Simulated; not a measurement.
# BePd: vibrational heat capacity

BePd (space group Pm3̄m, No. 221), a = 2.798 Å. The phonons behind the curve were computed with PBEsol from force constants that density-functional perturbation theory gave on 4 × 4 × 4 wavevectors, at the computed lattice constants.

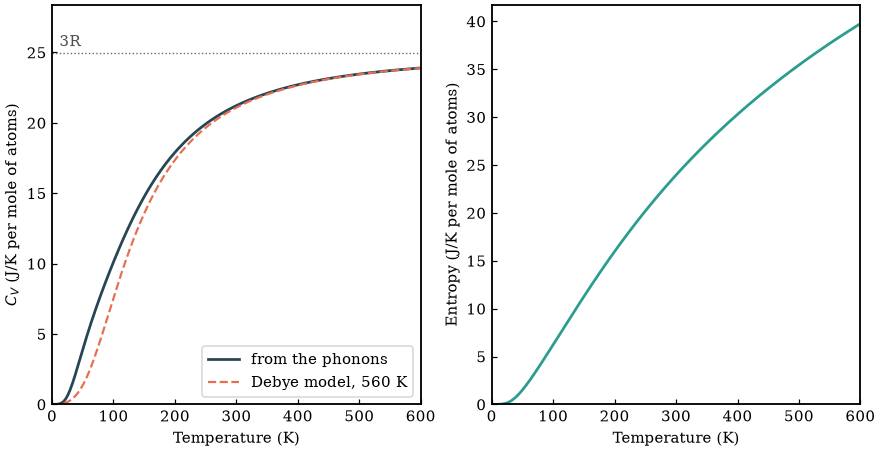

At 300 K the heat capacity is 21.2 J/K per mole of atoms, 85 % of the classical 3R = 24.9. It passes half of the classical value at 123 K. The highest phonon frequency is 466 cm⁻¹, which corresponds to 670 K: far below that temperature the stiffest modes are hardly excited. The dashed line is a Debye model with 560 K, taken from the second moment of the spectrum. It departs most near 71 K, where it is 3.2 J/K lower than the sum over the computed modes. The vibrational entropy at 300 K is 23.9 J/K per mole of atoms. The calculation is harmonic and at constant volume, so a measured heat capacity at constant pressure lies somewhat higher at high temperature.

The run (DFPT phonons, PBEsol, BePd, 2 atoms, k-mesh 16×16×16, cutoff 420 eV, q-mesh 4×4×4) took 4.2 min on 4 threads of Arm Neoverse V1, shared host.
